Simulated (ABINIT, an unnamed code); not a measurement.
# Mo (Im-3m): electron-phonon coupling, part 3 of 7

Wanted: the coupling constant λ of Mo (Im-3m) at ambient pressure.

ABINIT 10.8.3; DFT PBE, scalar-relativistic, plane waves, PseudoDojo norm-conserving pseudopotentials.

So far. Step 3 (Relaxation): The volume changes by +1.4 % in this run and stands +1.4 % from the first cell. Step 4 (Ground state): The cell stands at -0.57 GPa: the relaxation ran with a smoothed and higher cutoff, and the difference is a stress of the finite basis. The relaxed cell has a = 3.161 Å (conventional setting).

### Step 6. Phonons on a q mesh

Linear response treats each wavevector of the 6×6×6 mesh in the unit cell; the first-order potentials are kept for the electron-phonon matrix elements.

dfpt_q.abi

```
ndtset 15

# wavevectors
qpt1 0.1666666667 0.0 0.0
qpt2 0.3333333333 0.0 0.0
qpt3 0.5 0.0 0.0
qpt4 0.1666666667 0.1666666667 0.0
qpt5 0.3333333333 0.1666666667 0.0
qpt6 0.3333333333 0.3333333333 0.0
qpt7 0.1666666667 0.1666666667 0.1666666667
qpt8 0.3333333333 0.1666666667 0.1666666667
qpt9 -0.1666666667 0.1666666667 0.1666666667
qpt10 -0.3333333333 0.3333333333 0.1666666667
qpt11 0.5 0.5 0.1666666667
qpt12 -0.3333333333 0.5 0.1666666667
qpt13 -0.3333333333 0.3333333333 0.3333333333
qpt14 0.5 0.5 0.3333333333
qpt15 0.5 0.5 0.5

# displacements
getwfk_filepath "gso_WFK"
getwfq_filepath "gso_WFK"
kptopt 3
nqpt 1
rfphon 1
rfatpol 1 1
rfdir 1 1 1
tolvrs 1.0d-10
prtwf 0
prtpot 1

# basis, mesh and filling
ecut 36.0
ngkpt 12 12 12
nshiftk 1
shiftk 0.0 0.0 0.0
istwfk *1
occopt 7
tsmear 0.01
nband 13
nstep 100
diemac 1000000.0
prtebands 0
prtgsr 0

# cell and atoms
acell 5.173722897 5.173722897 5.173722897
rprim 
    -0.5773502692 0.5773502692 0.5773502692
    0.5773502692 -0.5773502692 0.5773502692
    0.5773502692 0.5773502692 -0.5773502692
ntypat 1
znucl 42
natom 1
typat 1
xred 
    0.0 0.0 0.0
pp_dirpath "./pseudo"
pseudos "Mo.upf"
```

On the command line:

```console
> OMP_NUM_THREADS=1 mpirun -n 16 abinit dfpt_q.abi > dfpt_q.log
```

Numbers of over 12 decimals in the logs are rounded to 6 here.

dfpt_q.abo, the main output file:

```text
[banners, grids, parts of the stress and lines that vanish by symmetry left out]
- input  file    -> dfpt_q.abi
- output file    -> dfpt_q.abo
- root for input  files -> dfpt_qi
[...]
DATASET    1 : space group Im -3 m (#229); Bravais cI (body-center cubic)
[...]
nfft =       27000          nkpt =        1728
[...]
DATASET    2 : space group Im -3 m (#229); Bravais cI (body-center cubic)
[...]
nfft =       27000          nkpt =        1728
[...]
DATASET    3 : space group Im -3 m (#229); Bravais cI (body-center cubic)
[...]
nfft =       27000          nkpt =        1728
[...]
DATASET    4 : space group Im -3 m (#229); Bravais cI (body-center cubic)
[...]
nfft =       27000          nkpt =        1728
[...]
DATASET   14 : space group Im -3 m (#229); Bravais cI (body-center cubic)
[...]
nfft =       27000          nkpt =        1728
[...]
DATASET   15 : space group Im -3 m (#229); Bravais cI (body-center cubic)
[...]
nfft =       27000          nkpt =        1728
[...]
== DATASET  1 ==================================================================
[...]
cutoff_energies: {ecut:  36.0, pawecutdg:  -1.0, }
[...]
Perturbation : displacement of atom   1   along direction   1
[...]
-ETOT  1   16.589750385042     -2.249E+03 6.732E+00 7.297E+05
 ETOT  2   63.562129021392      4.697E+01 1.607E-01 3.096E+06
 ETOT  3   1.729771     -6.183E+01 3.499E-02 8.261E+03
 ETOT  4   1.561525     -1.682E-01 7.312E-04 1.012E+01
 ETOT  5   1.561053     -4.720E-04 7.718E-05 1.690E+00
[...]
At SCF step   12       vres2   =  4.83E-12 < tolvrs=  1.00E-10 =>converged.
[...]
Perturbation : displacement of atom   1   along direction   2
[...]
-ETOT  1   1.396894     -1.867E+03 6.556E+00 8.038E+02
[...]
At SCF step   10       vres2   =  1.17E-11 < tolvrs=  1.00E-10 =>converged.
[...]
Phonon wavevector (reduced coordinates) :  0.16667  0.00000  0.00000
 Phonon energies in Hartree :
[...]
Phonon frequencies in cm-1    :
-  7.639993E+01  9.383936E+01  1.455171E+02
[...]
== DATASET  2 ==================================================================
[...]
cutoff_energies: {ecut:  36.0, pawecutdg:  -1.0, }
[...]
Perturbation : displacement of atom   1   along direction   1
[...]
-ETOT  1   14.607994669277     -2.235E+03 6.630E+00 1.228E+05
[...]
At SCF step   12       vres2   =  3.31E-13 < tolvrs=  1.00E-10 =>converged.
[...]
Perturbation : displacement of atom   1   along direction   2
[...]
-ETOT  1   3.050532     -1.882E+03 6.507E+00 7.775E+02
[...]
At SCF step   12       vres2   =  3.90E-14 < tolvrs=  1.00E-10 =>converged.
[...]
Phonon wavevector (reduced coordinates) :  0.33333  0.00000  0.00000
 Phonon energies in Hartree :
[...]
Phonon frequencies in cm-1    :
-  1.444940E+02  1.639981E+02  2.288978E+02
[...]
== DATASET  3 ==================================================================
[...]
cutoff_energies: {ecut:  36.0, pawecutdg:  -1.0, }
[...]
Perturbation : displacement of atom   1   along direction   1
[...]
-ETOT  1   6.701533     -2.235E+03 6.369E+00 7.835E+03
[...]
Perturbation : displacement of atom   1   along direction   2
[...]
-ETOT  1   3.886970     -1.889E+03 6.551E+00 7.436E+02
[...]
Phonon wavevector (reduced coordinates) :  0.50000  0.00000  0.00000
 Phonon energies in Hartree :
[...]
Phonon frequencies in cm-1    :
-  1.495063E+02  1.982558E+02  2.632638E+02
[...]
== DATASET  4 ==================================================================
[...]
cutoff_energies: {ecut:  36.0, pawecutdg:  -1.0, }
[...]
Perturbation : displacement of atom   1   along direction   1
[...]
-ETOT  1   7.092714     -2.008E+03 6.604E+00 6.278E+04
[...]
Perturbation : displacement of atom   1   along direction   3
[...]
-ETOT  1   2.753600     -1.878E+03 6.653E+00 2.930E+03
[...]
Phonon wavevector (reduced coordinates) :  0.16667  0.16667  0.00000
 Phonon energies in Hartree :
[...]
Phonon frequencies in cm-1    :
-  1.417231E+02  1.441549E+02  2.108656E+02
[...]
== DATASET  5 ==================================================================
[...]
Perturbation : displacement of atom   1   along direction   1
[...]
-ETOT  1   6.679547     -2.139E+03 6.804E+00 1.065E+04
[...]
Perturbation : displacement of atom   1   along direction   2
[...]
-ETOT  1   4.838112     -1.964E+03 6.739E+00 4.017E+03
[...]
Perturbation : displacement of atom   1   along direction   3
[...]
-ETOT  1   4.109903     -1.889E+03 6.595E+00 8.851E+02
[...]
Phonon wavevector (reduced coordinates) :  0.33333  0.16667  0.00000
 Phonon energies in Hartree :
[...]
Phonon frequencies in cm-1    :
-  1.784656E+02  1.975146E+02  2.416717E+02
[...]
== DATASET  6 ==================================================================
[...]
Perturbation : displacement of atom   1   along direction   1
[...]
-ETOT  1   5.711134     -2.118E+03 6.814E+00 2.081E+03
[...]
Perturbation : displacement of atom   1   along direction   3
[...]
-ETOT  1   5.059144     -1.893E+03 6.642E+00 1.289E+03
[...]
Phonon wavevector (reduced coordinates) :  0.33333  0.33333  0.00000
 Phonon energies in Hartree :
[...]
Phonon frequencies in cm-1    :
-  2.092456E+02  2.263874E+02  2.263874E+02
[...]
== DATASET  7 ==================================================================
[...]
Perturbation : displacement of atom   1   along direction   1
[...]
-ETOT  1   4.955535     -1.979E+03 6.765E+00 6.477E+03
[...]
Phonon wavevector (reduced coordinates) :  0.16667  0.16667  0.16667
 Phonon energies in Hartree :
[...]
Phonon frequencies in cm-1    :
-  1.908362E+02  1.908362E+02  2.254029E+02
[...]
== DATASET  8 ==================================================================
[...]
Phonon wavevector (reduced coordinates) :  0.33333  0.16667  0.16667
 Phonon energies in Hartree :
[...]
Phonon frequencies in cm-1    :
-  2.012352E+02  2.147053E+02  2.320686E+02
[...]
== DATASET  9 ==================================================================
[...]
Phonon wavevector (reduced coordinates) : -0.16667  0.16667  0.16667
 Phonon energies in Hartree :
[...]
Phonon frequencies in cm-1    :
-  1.078000E+02  1.078000E+02  2.036163E+02
[...]
== DATASET 10 ==================================================================
[...]
Phonon wavevector (reduced coordinates) : -0.33333  0.33333  0.16667
 Phonon energies in Hartree :
[...]
Phonon frequencies in cm-1    :
-  1.574886E+02  1.669371E+02  2.415498E+02
[...]
== DATASET 11 ==================================================================
[...]
Perturbation : displacement of atom   1   along direction   3
[...]
-ETOT  1   5.190300     -1.939E+03 7.575E+00 3.535E+03
[...]
Phonon wavevector (reduced coordinates) :  0.50000  0.50000  0.16667
 Phonon energies in Hartree :
[...]
Phonon frequencies in cm-1    :
-  1.630063E+02  2.171812E+02  2.497275E+02
[...]
== DATASET 12 ==================================================================
[...]
Perturbation : displacement of atom   1   along direction   1
[...]
-ETOT  1   6.138036     -2.076E+03 6.985E+00 5.261E+03
[...]
Perturbation : displacement of atom   1   along direction   2
[...]
-ETOT  1   6.228874     -2.164E+03 6.660E+00 8.474E+03
[...]
Perturbation : displacement of atom   1   along direction   3
[...]
-ETOT  1   5.490917     -1.929E+03 6.968E+00 3.858E+03
[...]
Phonon wavevector (reduced coordinates) : -0.33333  0.50000  0.16667
 Phonon energies in Hartree :
[...]
Phonon frequencies in cm-1    :
-  1.881295E+02  2.047502E+02  2.461680E+02
[...]
== DATASET 13 ==================================================================
[...]
Perturbation : displacement of atom   1   along direction   1
[...]
-ETOT  1   6.752594     -2.060E+03 6.581E+00 1.051E+04
[...]
Phonon wavevector (reduced coordinates) : -0.33333  0.33333  0.33333
 Phonon energies in Hartree :
[...]
Phonon frequencies in cm-1    :
-  1.817864E+02  1.817864E+02  2.571270E+02
[...]
== DATASET 14 ==================================================================
[...]
cutoff_energies: {ecut:  36.0, pawecutdg:  -1.0, }
[...]
Perturbation : displacement of atom   1   along direction   1
[...]
-ETOT  1   4.629702     -2.099E+03 6.323E+00 1.138E+03
[...]
Perturbation : displacement of atom   1   along direction   3
[...]
-ETOT  1   6.007163     -2.025E+03 2.091E+01 4.159E+03
[...]
At SCF step   11       vres2   =  2.17E-11 < tolvrs=  1.00E-10 =>converged.
[...]
Phonon wavevector (reduced coordinates) :  0.50000  0.50000  0.33333
 Phonon energies in Hartree :
[...]
Phonon frequencies in cm-1    :
-  1.838939E+02  2.125295E+02  2.248839E+02
[...]
== DATASET 15 ==================================================================
[...]
cutoff_energies: {ecut:  36.0, pawecutdg:  -1.0, }
[...]
Perturbation : displacement of atom   1   along direction   1
[...]
-ETOT  1   3.935814     -2.063E+03 6.416E+00 2.291E+02
[...]
ETOT 10   3.495166      3.638E-11 3.159E-08 1.508E-09
 ETOT 11   3.495166     -7.276E-12 2.324E-09 5.000E-14
 At SCF step   11       vres2   =  5.00E-14 < tolvrs=  1.00E-10 =>converged.
[...]
Phonon wavevector (reduced coordinates) :  0.50000  0.50000  0.50000
 Phonon energies in Hartree :
[...]
Phonon frequencies in cm-1    :
-  1.896423E+02  1.896423E+02  1.896423E+02
[...]
fcart2     0.0000000000E+00  0.0000000000E+00  0.0000000000E+00
            fcart3     0.0000000000E+00  0.0000000000E+00  0.000000
================================================================================
```

This step gave:

| Property | Result |
| --- | --- |
| lowest mode on the q mesh (acoustic ones at the zone centre apart) | 76.4 cm⁻¹ |

Frequencies (cm⁻¹) before the sum rule at the irreducible wavevectors but Γ, which is solved apart; negative means imaginary. Frequencies by wavevector:

| q (fractions) | star | mode 1 | mode 2 | mode 3 |
| --- | --- | --- | --- | --- |
| 0.1667 0 0 | 12 | 76.4 | 93.84 | 145.5 |
| 0.3333 0 0 | 12 | 144.5 | 164 | 228.9 |
| 0.5 0 0 | 6 | 149.5 | 198.3 | 263.3 |
| 0.1667 0.1667 0 | 24 | 141.7 | 144.2 | 210.9 |
| 0.3333 0.1667 0 | 48 | 178.5 | 197.5 | 241.7 |
| 0.3333 0.3333 0 | 8 | 209.2 | 226.4 | 226.4 |
| 0.1667 0.1667 0.1667 | 8 | 190.8 | 190.8 | 225.4 |
| 0.3333 0.1667 0.1667 | 12 | 201.2 | 214.7 | 232.1 |
| -0.1667 0.1667 0.1667 | 6 | 107.8 | 107.8 | 203.6 |
| -0.3333 0.3333 0.1667 | 24 | 157.5 | 166.9 | 241.6 |
| 0.5 0.5 0.1667 | 12 | 163 | 217.2 | 249.7 |
| -0.3333 0.5 0.1667 | 24 | 188.1 | 204.8 | 246.2 |
| -0.3333 0.3333 0.3333 | 6 | 181.8 | 181.8 | 257.1 |
| 0.5 0.5 0.3333 | 12 | 183.9 | 212.5 | 224.9 |
| 0.5 0.5 0.5 | 1 | 189.6 | 189.6 | 189.6 |

### Step 7. Dispersion

anaddb transforms the dynamical matrices to force constants and back along the path; points of the mesh come back as solved, but for the sum rule and, in polar crystals, the LO-TO term at Γ; the rest is interpolation.

anaddb.abi

```
ddb_filepath "all_DDB"
output_file "anaddb.abo"
outdata_prefix "anaddb"
ifcflag 1
ngqpt 6 6 6
nqshft 1
q1shft 0.0 0.0 0.0
asr 1
chneut 0
dipdip 0
dipquad 0
quadquad 0
enunit 0
eivec 0
nph1l 62
qph1l 
    0.0 0.0 0.0 1.0
    0.05 -0.05 0.05 1.0
    0.1 -0.1 0.1 1.0
    0.15 -0.15 0.15 1.0
    0.2 -0.2 0.2 1.0
    0.25 -0.25 0.25 1.0
    0.3 -0.3 0.3 1.0
    0.35 -0.35 0.35 1.0
    0.4 -0.4 0.4 1.0
    0.45 -0.45 0.45 1.0
    0.5 -0.5 0.5 1.0
    0.45 -0.45 0.5 1.0
    0.4 -0.4 0.5 1.0
    0.35 -0.35 0.5 1.0
    0.3 -0.3 0.5 1.0
    0.25 -0.25 0.5 1.0
    0.2 -0.2 0.5 1.0
    0.15 -0.15 0.5 1.0
    0.1 -0.1 0.5 1.0
    0.05 -0.05 0.5 1.0
    0.0 0.0 0.5 1.0
    0.0 0.0 0.45 1.0
    0.0 0.0 0.4 1.0
    0.0 0.0 0.35 1.0
    0.0 0.0 0.3 1.0
    0.0 0.0 0.25 1.0
    0.0 0.0 0.2 1.0
    0.0 0.0 0.15 1.0
    0.0 0.0 0.1 1.0
    0.0 0.0 0.05 1.0
    0.0 0.0 0.0 1.0
    0.025 0.025 0.025 1.0
    0.05 0.05 0.05 1.0
    0.075 0.075 0.075 1.0
    0.1 0.1 0.1 1.0
    0.125 0.125 0.125 1.0
    0.15 0.15 0.15 1.0
    0.175 0.175 0.175 1.0
    0.2 0.2 0.2 1.0
    0.225 0.225 0.225 1.0
    0.25 0.25 0.25 1.0
    0.275 0.175 0.275 1.0
    0.3 0.1 0.3 1.0
    0.325 0.025 0.325 1.0
    0.35 -0.05 0.35 1.0
    0.375 -0.125 0.375 1.0
    0.4 -0.2 0.4 1.0
    0.425 -0.275 0.425 1.0
    0.45 -0.35 0.45 1.0
    0.475 -0.425 0.475 1.0
    0.5 -0.5 0.5 1.0
    0.25 0.25 0.25 1.0
    0.225 0.225 0.275 1.0
    0.2 0.2 0.3 1.0
    0.175 0.175 0.325 1.0
    0.15 0.15 0.35 1.0
    0.125 0.125 0.375 1.0
    0.1 0.1 0.4 1.0
    0.075 0.075 0.425 1.0
    0.05 0.05 0.45 1.0
    0.025 0.025 0.475 1.0
    0.0 0.0 0.5 1.0
```

mrgddb.in

```
all_DDB
merged
16
dfpt_gammao_DDB
dfpt_qo_DS1_DDB
dfpt_qo_DS2_DDB
dfpt_qo_DS3_DDB
dfpt_qo_DS4_DDB
dfpt_qo_DS5_DDB
dfpt_qo_DS6_DDB
dfpt_qo_DS7_DDB
dfpt_qo_DS8_DDB
dfpt_qo_DS9_DDB
dfpt_qo_DS10_DDB
dfpt_qo_DS11_DDB
dfpt_qo_DS12_DDB
dfpt_qo_DS13_DDB
dfpt_qo_DS14_DDB
dfpt_qo_DS15_DDB
```

On the command line:

```console
> mrgddb < mrgddb.in > mrgddb.log
> OMP_NUM_THREADS=1 anaddb anaddb.abi > anaddb.log
```

anaddb.abo, the main output file:

```text
[banners, grids, parts of the stress and lines that vanish by symmetry left out]
-outvars_anaddb: echo values of input variables ----------------------

 Flags :
[...]
Phonon wavevector (reduced coordinates) :  0.00000  0.00000  0.00000
 Phonon energies in Hartree :
[...]
Phonon frequencies in cm-1    :
-  0.000000E+00  0.000000E+00  0.000000E+00
[...]
Phonon wavevector (reduced coordinates) :  0.05000 -0.05000  0.05000
 Phonon energies in Hartree :
[...]
Phonon frequencies in cm-1    :
-  2.210547E+01  2.210547E+01  7.672273E+01
[...]
Phonon wavevector (reduced coordinates) :  0.10000 -0.10000  0.10000
 Phonon energies in Hartree :
[...]
Phonon frequencies in cm-1    :
-  5.560552E+01  5.560552E+01  1.439699E+02
[...]
Phonon wavevector (reduced coordinates) :  0.15000 -0.15000  0.15000
 Phonon energies in Hartree :
[...]
Phonon frequencies in cm-1    :
-  9.505691E+01  9.505691E+01  1.922951E+02
  Phonon wavevector (reduced coordinates) :  0.20000 -0.20000  0.20000
 Phonon energies in Hartree :
[...]
Phonon frequencies in cm-1    :
-  1.309748E+02  1.309748E+02  2.206462E+02
  Phonon wavevector (reduced coordinates) :  0.25000 -0.25000  0.25000
 Phonon energies in Hartree :
[...]
Phonon frequencies in cm-1    :
-  1.580972E+02  1.580972E+02  2.393241E+02
  Phonon wavevector (reduced coordinates) :  0.30000 -0.30000  0.30000
 Phonon energies in Hartree :
[...]
Phonon frequencies in cm-1    :
-  1.752991E+02  1.752991E+02  2.540051E+02
  Phonon wavevector (reduced coordinates) :  0.35000 -0.35000  0.35000
 Phonon energies in Hartree :
[...]
Phonon frequencies in cm-1    :
-  1.838385E+02  1.838385E+02  2.552985E+02
  Phonon wavevector (reduced coordinates) :  0.40000 -0.40000  0.40000
 Phonon energies in Hartree :
[...]
Phonon frequencies in cm-1    :
-  1.871571E+02  1.871571E+02  2.354967E+02
  Phonon wavevector (reduced coordinates) :  0.45000 -0.45000  0.45000
 Phonon energies in Hartree :
[...]
Phonon frequencies in cm-1    :
-  1.888632E+02  1.888632E+02  2.050693E+02
  Phonon wavevector (reduced coordinates) :  0.50000 -0.50000  0.50000
 Phonon energies in Hartree :
[...]
Phonon frequencies in cm-1    :
-  1.896374E+02  1.896374E+02  1.896374E+02
  Phonon wavevector (reduced coordinates) :  0.45000 -0.45000  0.50000
 Phonon energies in Hartree :
[...]
Phonon frequencies in cm-1    :
-  1.891937E+02  1.916641E+02  1.954102E+02
  Phonon wavevector (reduced coordinates) :  0.40000 -0.40000  0.50000
 Phonon energies in Hartree :
[...]
Phonon frequencies in cm-1    :
-  1.877726E+02  1.979782E+02  2.087178E+02
  Phonon wavevector (reduced coordinates) :  0.35000 -0.35000  0.50000
 Phonon energies in Hartree :
[...]
Phonon frequencies in cm-1    :
-  1.851115E+02  2.083962E+02  2.217101E+02
[...]
Phonon wavevector (reduced coordinates) :  0.17500  0.17500  0.32500
 Phonon energies in Hartree :
[...]
Phonon frequencies in cm-1    :
-  2.022706E+02  2.158052E+02  2.306715E+02
  Phonon wavevector (reduced coordinates) :  0.15000  0.15000  0.35000
 Phonon energies in Hartree :
[...]
Phonon frequencies in cm-1    :
-  1.997020E+02  2.113350E+02  2.350456E+02
  Phonon wavevector (reduced coordinates) :  0.12500  0.12500  0.37500
 Phonon energies in Hartree :
[...]
Phonon frequencies in cm-1    :
-  1.986173E+02  2.030950E+02  2.402223E+02
  Phonon wavevector (reduced coordinates) :  0.10000  0.10000  0.40000
 Phonon energies in Hartree :
[...]
Phonon frequencies in cm-1    :
-  1.912903E+02  1.984432E+02  2.462227E+02
  Phonon wavevector (reduced coordinates) :  0.07500  0.07500  0.42500
 Phonon energies in Hartree :
[...]
Phonon frequencies in cm-1    :
-  1.772977E+02  1.985260E+02  2.524839E+02
  Phonon wavevector (reduced coordinates) :  0.05000  0.05000  0.45000
 Phonon energies in Hartree :
[...]
Phonon frequencies in cm-1    :
-  1.635847E+02  1.984914E+02  2.580452E+02
  Phonon wavevector (reduced coordinates) :  0.02500  0.02500  0.47500
 Phonon energies in Hartree :
[...]
Phonon frequencies in cm-1    :
-  1.533349E+02  1.983374E+02  2.618880E+02
  Phonon wavevector (reduced coordinates) :  0.00000  0.00000  0.50000
 Phonon energies in Hartree :
[...]
Phonon frequencies in cm-1    :
-  1.495002E+02  1.982512E+02  2.632603E+02
-
```

Read from the output:

```yaml
lowest_frequency_on_the_path: 0 cm⁻¹
```

Anaddb. The phonon branches at the labelled points (cm⁻¹):

| point | branch 1 | branch 2 | branch 3 |
| --- | --- | --- | --- |
| Γ | 0 | 0 | 0 |
| H | 190 | 190 | 190 |
| N | 150 | 198 | 263 |
| Γ | 0 | 0 | 0 |
| P | 217 | 217 | 217 |
| H | 190 | 190 | 190 |
| jump to P | 217 | 217 | 217 |
| N | 150 | 198 | 263 |

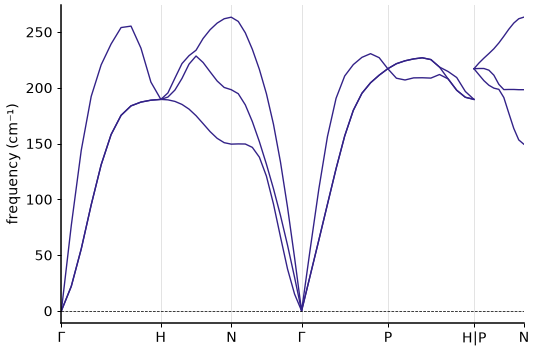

Phonon branches along the path.

All branches are real along the path.

(Continued in part 4 of 7.)

[Host names and launcher messages were left out of these logs when they were recorded.]

[Logs are printed without paths, hosts, clocks, repeated set-up lines and the standing remarks that a program may print on its own settings, such as how far it seeks lower states.]

[Hosts, paths, dates, database ids (printed as entryN), source tags and the programs' standing remarks are cut or masked in the printed files.]
